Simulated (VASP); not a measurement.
# PtSe2 (Sudovikovite): accuracy against cost in the k-mesh and PAW data sets, part 2 of 2

A convergence test on PtSe2 (Sudovikovite): the k-mesh and PAW data sets. The series runs use PBEsol. The start is a cell from a database of measured crystal structures.

VASP 6.6.1, plane waves and PAW; the level of theory is named at each step.

So far. Step 6 (K-mesh: 6 6 4): Against the run before the energy moves by +7.97 meV an atom and the pressure by +0.11 GPa, after 12 cycles in 3 s.

The database entry behind the starting cell has ideal inner coordinates that were not refined, so it need not match the best structure at ambient conditions.

### Step 7. K-mesh: 8 8 5

Level of this step: PBEsol; plane waves and PAW (Pt, Se) (VASP).

The input, INCAR:

```
SYSTEM = PtSe2
PREC = Accurate
ENCUT = 400
EDIFF = 1E-06
NELM = 100
ISMEAR = -1
SIGMA = 0.05
LREAL = .FALSE.
ALGO = Normal
GGA = PS
NBANDS = 17
LASPH = .TRUE.
LORBIT = 11
LWAVE = .FALSE.
LCHARG = .FALSE.
KPAR = 4
ISIF = 2
```

The input, POSCAR:

```
PtSe2
1.0
    3.7240000000      0.0000000000      0.0000000000
   -1.8620000000      3.2250786037      0.0000000000
    0.0000000000      0.0000000000      5.0620000000
Pt Se
1 2
Direct
    0.0000000000      0.0000000000      0.0000000000
    0.3333333333      0.6666666667      0.2500000000
    0.6666666667      0.3333333333      0.7500000000
```

The input, KPOINTS:

```
Automatic mesh
0
Gamma
8 8 5
0 0 0
```

PAW data sets: Pt and Se (PBE family, release 64).

Command:

```sh
> mpirun -np 4 vasp_std
```

The program printed:

```text
[... set-up lines as in an earlier step ...]
 entering main loop
       N       E                     dE             d eps       ncg     rms          rms(c)
DAV:   1     0.896754838065E+02    0.89675E+02   -0.87541E+03  1432   0.913E+02
DAV:   2    -0.129276098272E+02   -0.10260E+03   -0.99562E+02  1730   0.195E+02
DAV:   3    -0.167340334846E+02   -0.38064E+01   -0.37807E+01  1632   0.384E+01
DAV:   4    -0.167593622097E+02   -0.25329E-01   -0.25323E-01  1789   0.341E+00
[...]
DAV:  10    -0.158872504698E+02   -0.63463E-04   -0.96662E-04  1582   0.215E-01    0.404E-02
DAV:  11    -0.158872439609E+02    0.65090E-05   -0.63411E-05  1740   0.753E-02    0.221E-02
DAV:  12    -0.158872441782E+02   -0.21733E-06   -0.61195E-06  1526   0.182E-02
   1 F= -.15887244E+02 E0= -.15884169E+02  d E =-.615055E-02
```

Run time: 3.8 s. Hardware: 4 MPI ranks of Intel Xeon 6975P-C (Granite Rapids), shared host; peak memory 0.64 GiB.

OUTCAR, selected parts (step 7):

```text
  Total        1.0159100      1.0159100      0.4710057      0.0000000     -0.0000000      0.0000000
  in kB       26.7727956     26.7727956     12.4126531      0.0000000     -0.0000000      0.0000000
  external PRESSURE =      21.9860814 kB  Pullay stress =       0.0000000 kB

 POSITION                                       TOTAL-FORCE (eV/Angst)
 -----------------------------------------------------------------------------------
      0.00000      0.00000      0.00000        -0.000000      0.000000      0.000000
     -0.00000      2.15005      1.26550         0.000000     -0.000000      0.356242
      1.86200      1.07503      3.79650        -0.000000      0.000000     -0.356242
 -----------------------------------------------------------------------------------
    total drift:                               -0.000000      0.000000      0.000000

  FREE ENERGIE OF THE ION-ELECTRON SYSTEM (eV)
  ---------------------------------------------------
  free  energy   TOTEN  =       -15.8872441782 eV

  energy  without entropy=      -15.8810936317  energy(sigma->0) =      -15.88416890

[... 1 part as in an earlier step ...]

[... 2 further parts left out ...]
[key lines of the parts left out:]
E-fermi :   6.4273
```

Against the run before the energy moves by +0.18 meV an atom and the pressure by -0.01 GPa, after 12 cycles in 3.8 s.

### Step 8. K-mesh: 10 10 7

INCAR is that of step 7.

POSCAR is that of step 7.

The input, KPOINTS:

```
Automatic mesh
0
Gamma
10 10 7
0 0 0
```

Command:

```sh
> mpirun -np 4 vasp_std
```

The program printed:

```text
[... set-up lines as in an earlier step ...]
 entering main loop
       N       E                     dE             d eps       ncg     rms          rms(c)
DAV:   1     0.898484086244E+02    0.89848E+02   -0.86389E+03  2800   0.911E+02
DAV:   2    -0.130065050390E+02   -0.10285E+03   -0.10018E+03  3455   0.195E+02
DAV:   3    -0.167328355096E+02   -0.37263E+01   -0.37007E+01  3272   0.382E+01
DAV:   4    -0.167581494393E+02   -0.25314E-01   -0.25306E-01  3586   0.343E+00
[...]
DAV:  10    -0.158890029726E+02   -0.57804E-04   -0.11313E-03  3157   0.215E-01    0.392E-02
DAV:  11    -0.158890012397E+02    0.17329E-05   -0.52742E-05  3429   0.631E-02    0.247E-02
DAV:  12    -0.158890009966E+02    0.24309E-06   -0.48591E-06  3015   0.166E-02
   1 F= -.15889001E+02 E0= -.15886655E+02  d E =-.469150E-02
```

The job ended after 5.4 s (4 MPI ranks; peak memory 0.73 GiB).

Parts of OUTCAR (step 8):

```text
  Total        1.0353904      1.0353904      0.4339106     -0.0000000      0.0000000      0.0000000
  in kB       27.2861710     27.2861710     11.4350675     -0.0000000      0.0000000      0.0000000
  external PRESSURE =      22.0024698 kB  Pullay stress =       0.0000000 kB

 POSITION                                       TOTAL-FORCE (eV/Angst)
 -----------------------------------------------------------------------------------
      0.00000      0.00000      0.00000        -0.000000      0.000000     -0.000000
     -0.00000      2.15005      1.26550         0.000000      0.000000      0.319594
      1.86200      1.07503      3.79650        -0.000000     -0.000000     -0.319594
 -----------------------------------------------------------------------------------
    total drift:                               -0.000000      0.000000      0.000000

  FREE ENERGIE OF THE ION-ELECTRON SYSTEM (eV)
  ---------------------------------------------------
  free  energy   TOTEN  =       -15.8890009966 eV

  energy  without entropy=      -15.8843094949  energy(sigma->0) =      -15.88665525

[... 1 part as in an earlier step ...]

[... 2 further parts left out ...]
[key lines of the parts left out:]
E-fermi :   6.3800
```

Against the run before the energy moves by -0.83 meV an atom while the pressure stays within 0.01 GPa, after 12 cycles in 5.4 s.

### Step 9. K-mesh: 13 13 8

INCAR is that of step 8.

POSCAR is that of step 8.

The input, KPOINTS:

```
Automatic mesh
0
Gamma
13 13 8
0 0 0
```

Command:

```sh
> mpirun -np 4 vasp_std
```

The program printed:

```text
[... set-up lines as in an earlier step ...]
 entering main loop
       N       E                     dE             d eps       ncg     rms          rms(c)
DAV:   1     0.888464130021E+02    0.88846E+02   -0.87489E+03  5262   0.915E+02
DAV:   2    -0.131105515255E+02   -0.10196E+03   -0.99030E+02  6307   0.195E+02
DAV:   3    -0.167333728399E+02   -0.36228E+01   -0.36001E+01  5894   0.377E+01
DAV:   4    -0.167582561005E+02   -0.24883E-01   -0.24876E-01  6484   0.340E+00
[...]
DAV:  10    -0.158876100261E+02   -0.63139E-04   -0.10694E-03  5846   0.217E-01    0.409E-02
DAV:  11    -0.158876059510E+02    0.40751E-05   -0.60967E-05  6464   0.725E-02    0.232E-02
DAV:  12    -0.158876057058E+02    0.24520E-06   -0.57798E-06  5495   0.187E-02
   1 F= -.15887606E+02 E0= -.15884618E+02  d E =-.597494E-02
```

It took 8.6 s on 4 MPI ranks; peak memory 0.89 GiB; 29 s of CPU time.

OUTCAR, selected parts (step 9):

```text
  Total        1.0380162      1.0380162      0.4222399      0.0000000     -0.0000000      0.0000000
  in kB       27.3553704     27.3553704     11.1275037      0.0000000     -0.0000000      0.0000000
  external PRESSURE =      21.9460815 kB  Pullay stress =       0.0000000 kB

 POSITION                                       TOTAL-FORCE (eV/Angst)
 -----------------------------------------------------------------------------------
      0.00000      0.00000      0.00000         0.000000      0.000000     -0.000000
     -0.00000      2.15005      1.26550         0.000000      0.000000      0.323342
      1.86200      1.07503      3.79650        -0.000000     -0.000000     -0.323342
 -----------------------------------------------------------------------------------
    total drift:                               -0.000000      0.000000      0.000000

  FREE ENERGIE OF THE ION-ELECTRON SYSTEM (eV)
  ---------------------------------------------------
  free  energy   TOTEN  =       -15.8876057058 eV

  energy  without entropy=      -15.8816307643  energy(sigma->0) =      -15.88461824

[... 1 part as in an earlier step ...]

[... 2 further parts left out ...]
[key lines of the parts left out:]
E-fermi :   6.3932
```

Against the run before the energy moves by +0.68 meV an atom and the pressure by -0.01 GPa, after 12 cycles in 8.6 s.

### Step 10. The k-mesh series as a table

This step: convergence of PBEsol results with the mesh; plane waves and PAW (VASP 6.6.1).

This step runs nothing: it gathers the runs above.

Differences are taken from the run with 13 13 8. Results of the series, by row:

```csv
setting,status,energy less the reference (meV/atom),pressure (GPa),largest force difference (meV/Å),gap (eV),SCF cycles,wall time (s)
2 2 2,converged,-75.65,0.887,1498,0.1183,14,1.8
3 3 2,converged,-29.29,1.962,104.2,0,13,2
4 4 3,converged,-20.52,1.843,72.68,0,12,2.4
5 5 3,converged,-8,2.095,57.55,0,12,2.4
6 6 4,converged,-0.03211,2.208,23.99,0,12,3
8 8 5,converged,0.1498,2.199,32.9,0,12,3.8
10 10 7,converged,-0.679,2.2,3.748,0,12,5.4
13 13 8,converged,0,2.195,0,0,12,8.6
```

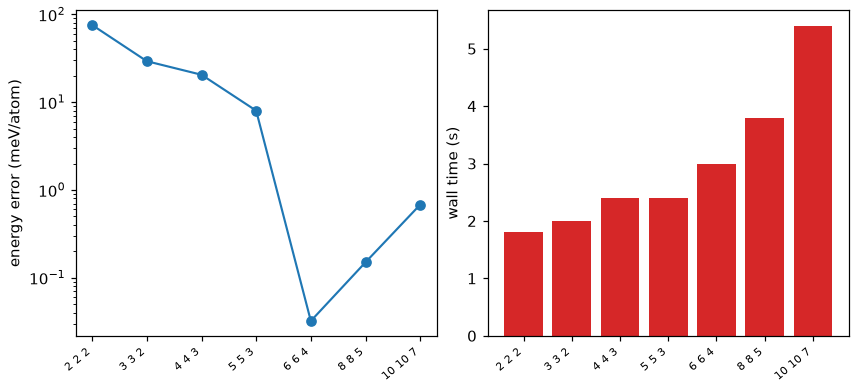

The energy error in size, against the reference run (errors under 0.01 are drawn at 0.01), and the wall time by setting.

### Step 11. PAW data sets: minimal 64: Pt Se

This step: PBEsol; plane waves and PAW (Pt, Se) (VASP 6.6.1).

Data sets differ in which electrons are valence and how hard the partial waves are.

INCAR is that of step 9.

POSCAR is that of step 9.

The input, KPOINTS:

```
Automatic mesh
0
Gamma
6 6 4
0 0 0
```

Command:

```sh
> mpirun -np 4 vasp_std
```

The program printed:

```text
[... set-up lines as in an earlier step ...]
 entering main loop
       N       E                     dE             d eps       ncg     rms          rms(c)
[... 12 cycles as in an earlier step ...]
   1 F= -.15888621E+02 E0= -.15884715E+02  d E =-.781216E-02
```

Wall time 3 s (4 MPI ranks); peak memory 0.59 GiB; 8.9 s of CPU time.

OUTCAR, selected parts (step 11):

```text
   NELECT =      22.0000    total number of electrons

 E-fermi :   6.3856

 k-point     1 :       0.0000    0.0000    0.0000
  band No.  band energies     occupation
    ...
      6       2.3745      2.00000
      7       2.3745      2.00000
      8       3.8199      2.00000
      9       5.3321      2.00000
     10       5.3321      2.00000
     11       6.8081      0.00043
     12       7.8611      0.00000
     13       7.8611      0.00000
     14       9.8893      0.00000
     15      10.4891      0.00000
    ...

[... 11 parts as in an earlier step ...]

[... 10 further parts left out ...]
```

The k-mesh is coarse for a metal.

Numbers from this step:

```yaml
irreducible_k_points: 24
fermi_energy: 6.386 eV
pressure: 2.208 GPa
```

The series starts at -5.2949 eV an atom and 2.21 GPa, after 12 cycles in 3 s.

### Step 12. PAW data sets: recommended 54: Pt Se

INCAR is that of step 11.

POSCAR is that of step 11.

KPOINTS is that of step 11.

Potentials, in the order of the species: Pt and Se (PBE family, release 54).

Command:

```sh
> mpirun -np 4 vasp_std
```

The program printed:

```text
[... set-up lines as in an earlier step ...]
 entering main loop
       N       E                     dE             d eps       ncg     rms          rms(c)
[... 12 cycles as in an earlier step ...]
   1 F= -.15888621E+02 E0= -.15884715E+02  d E =-.781216E-02
```

It took 3 s on 4 MPI ranks; peak memory 0.59 GiB.

From OUTCAR (step 12):

```text
[... 6 parts as in an earlier step ...]

[... 1 further part left out ...]
[key lines of the parts left out:]
E-fermi :   6.3856
```

With 22 valence electrons the pressure is 2.21 GPa, +0.00 GPa from the first of the series, after 12 cycles in 3 s.

### Step 13. PAW data sets: semicore 64: Pt pv Se

This step: PBEsol; plane waves and PAW (Pt_pv, Se) (VASP 6.6.1).

Changes to INCAR since step 12:

```diff
@@ -10,3 +10,3 @@
 GGA = PS
-NBANDS = 17
+NBANDS = 20
 LASPH = .TRUE.
```

POSCAR is that of step 12.

KPOINTS is that of step 12.

The projector-augmented-wave data sets are Pt_pv and Se (PBE family, release 64).

Command:

```sh
> mpirun -np 4 vasp_std
```

The program printed:

```text
[... set-up lines as in an earlier step ...]
 entering main loop
       N       E                     dE             d eps       ncg     rms          rms(c)
DAV:   1     0.142064440051E+03    0.14206E+03   -0.14304E+04  1152   0.103E+03
DAV:   2    -0.106960857000E+02   -0.15276E+03   -0.14797E+03  1232   0.272E+02
DAV:   3    -0.166734666971E+02   -0.59774E+01   -0.58622E+01  1228   0.498E+01
DAV:   4    -0.167303668359E+02   -0.56900E-01   -0.56784E-01  1116   0.488E+00
[...]
DAV:  11    -0.158777755033E+02   -0.11666E-05   -0.38258E-05  1104   0.528E-02    0.157E-02
DAV:  12    -0.158777779765E+02   -0.24731E-05   -0.66730E-06  1060   0.191E-02    0.698E-03
DAV:  13    -0.158777780755E+02   -0.99060E-07   -0.67911E-07   660   0.637E-03
   1 F= -.15877778E+02 E0= -.15873892E+02  d E =-.777294E-02
```

The job ended after 3.2 s (4 MPI ranks; peak memory 0.6 GiB).

Parts of OUTCAR (step 13):

```text
  Total        0.8497138      0.8497138      0.2605851      0.0000000      0.0000000      0.0000000
  in kB       22.3929422     22.3929422      6.8673326      0.0000000      0.0000000      0.0000000
  external PRESSURE =      17.2177390 kB  Pullay stress =       0.0000000 kB

 POSITION                                       TOTAL-FORCE (eV/Angst)
 -----------------------------------------------------------------------------------
      0.00000      0.00000      0.00000         0.000000      0.000000      0.000000
     -0.00000      2.15005      1.26550        -0.000000      0.000000      0.364425
      1.86200      1.07503      3.79650         0.000000     -0.000000     -0.364425
 -----------------------------------------------------------------------------------
    total drift:                               -0.000000      0.000000      0.000000

  FREE ENERGIE OF THE ION-ELECTRON SYSTEM (eV)
  ---------------------------------------------------
  free  energy   TOTEN  =       -15.8777780755 eV

  energy  without entropy=      -15.8700051385  energy(sigma->0) =      -15.87389161

[... 1 part as in an earlier step ...]

[... 2 further parts left out ...]
[key lines of the parts left out:]
E-fermi :   6.5837
```

With 28 valence electrons the pressure is 1.72 GPa, -0.49 GPa from the first of the series, after 13 cycles in 3.2 s.

### Step 14. PAW data sets: GW 64: Pt sv GW Se GW

This step: PBEsol; plane waves and PAW (Pt_sv_GW, Se_GW) (VASP 6.6.1).

Changes to INCAR since step 13:

```diff
@@ -2,3 +2,3 @@
 PREC = Accurate
-ENCUT = 400
+ENCUT = 430
 EDIFF = 1E-06
@@ -10,3 +10,3 @@
 GGA = PS
-NBANDS = 20
+NBANDS = 21
 LASPH = .TRUE.
```

POSCAR is that of step 13.

KPOINTS is that of step 13.

PAW data sets: Pt_sv_GW and Se_GW (PBE family, release 64).

Command:

```sh
> mpirun -np 4 vasp_std
```

The program printed:

```text
[... set-up lines as in an earlier step ...]
 entering main loop
       N       E                     dE             d eps       ncg     rms          rms(c)
DAV:   1     0.142811852895E+03    0.14281E+03   -0.16094E+04  1360   0.117E+03
DAV:   2    -0.108648791393E+02   -0.15368E+03   -0.14619E+03  1288   0.296E+02
DAV:   3    -0.189742522504E+02   -0.81094E+01   -0.78873E+01  1239   0.573E+01
DAV:   4    -0.191172678741E+02   -0.14302E+00   -0.14281E+00  1139   0.736E+00
[...]
DAV:  12    -0.158578118179E+02    0.36950E-04   -0.20463E-04  1266   0.109E-01    0.328E-02
DAV:  13    -0.158578121258E+02   -0.30783E-06   -0.15691E-05  1108   0.297E-02    0.644E-03
DAV:  14    -0.158578120853E+02    0.40469E-07   -0.53118E-07   664   0.542E-03
   1 F= -.15857812E+02 E0= -.15853897E+02  d E =-.783012E-02
```

Elapsed: 5.8 s, on 4 MPI ranks; peak memory 0.69 GiB; 19 s of CPU time.

Parts of OUTCAR (step 14):

```text
  Total        0.7807789      0.7807789      0.1866996      0.0000000      0.0000000     -0.0000000
  in kB       20.5762637     20.5762637      4.9201893      0.0000000      0.0000000     -0.0000000
  external PRESSURE =      15.3575722 kB  Pullay stress =       0.0000000 kB

 POSITION                                       TOTAL-FORCE (eV/Angst)
 -----------------------------------------------------------------------------------
      0.00000      0.00000      0.00000        -0.000000      0.000000      0.000000
     -0.00000      2.15005      1.26550         0.000000      0.000000      0.363856
      1.86200      1.07503      3.79650        -0.000000      0.000000     -0.363856
 -----------------------------------------------------------------------------------
    total drift:                               -0.000000     -0.000000     -0.000000

  FREE ENERGIE OF THE ION-ELECTRON SYSTEM (eV)
  ---------------------------------------------------
  free  energy   TOTEN  =       -15.8578120853 eV

  energy  without entropy=      -15.8499819609  energy(sigma->0) =      -15.85389702

[... 3 further parts left out ...]
[key lines of the parts left out:]
E-fermi :   6.2519
```

With 30 valence electrons the pressure is 1.54 GPa, -0.67 GPa from the first of the series, after 14 cycles in 5.8 s.

### Step 15. The PAW data sets series as a table

This step: convergence of PBEsol results with the datasets; plane waves and PAW (VASP 6.6.1).

No new run; the numbers come from the runs before.

Differences are taken from the run with minimal 64: Pt Se. Results of the series, by row:

```csv
setting,status,pressure (GPa),largest force difference (meV/Å),SCF cycles,wall time (s)
"minimal 64: Pt Se, 400 eV",converged,2.208,0,12,3
"recommended 54: Pt Se, 400 eV",converged,2.208,0,12,3
"semicore 64: Pt_pv Se, 400 eV",converged,1.722,17.09,13,3.2
"gw 64: Pt_sv_GW Se_GW, 430 eV",converged,1.536,16.52,14,5.8
```

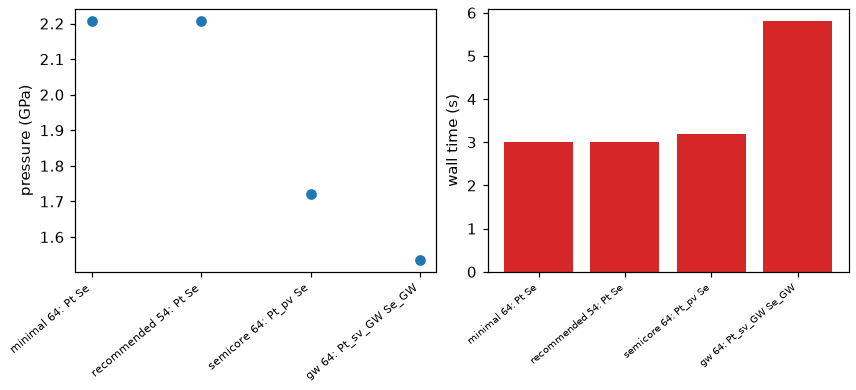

The pressure and the wall time by setting.

### Step 16. Summary of results

| Property | Result |
| --- | --- |
| k-mesh from which the energy stays within 10 meV/atom of the reference | 5 5 3 |
| k-mesh from which the energy stays within 1 meV/atom of the reference | 6 6 4 |
| k-mesh from which the pressure stays within 0.2 GPa of the reference | 5 5 3 |
| spread of the pressure over the k-mesh | 1.32 GPa |
| spread of the energy over the k-mesh | 75.8 meV/atom |
| spread of the pressure over the PAW data sets | 0.672 GPa |

In words: From 6 6 4 on, the energy stays within 1 meV an atom of the reference, at 35 % of its time. The pressure holds within 0.2 GPa from 5 5 3 on. The energy swings above and below the reference, since the sum over k-points is not variational. A metal's Fermi surface slows this convergence. The choice of data set moves the pressure between 1.54 GPa (gw 64: Pt_sv_GW Se_GW) and 2.21 GPa (minimal 64: Pt Se); the cutoffs differ too (400 and 430 eV). Differences are taken from the run with 13 13 8, which is itself not the exact limit. Data sets differ in their zero of energy, so energies are not compared. The run at 2 2 2 is over 30 meV an atom or 2 GPa off and describes the material poorly.

[Lines on the potential files, build, host, timing and source positions are cut from VASP's logs without a mark.]

[Logs are printed without paths, hosts, clocks, repeated set-up lines and the standing remarks that a program may print on its own settings, such as how far it seeks lower states.]

[Hosts, paths, dates, database ids (printed as entryN), source tags and the programs' standing remarks are cut or masked in the printed files.]

[A measured line is paired with the nearest computed mode of its activity, which favours agreement.]

[In band tables of VASP the shares of atoms and orbitals are scaled to a sum of 1 inside the atoms' spheres.]
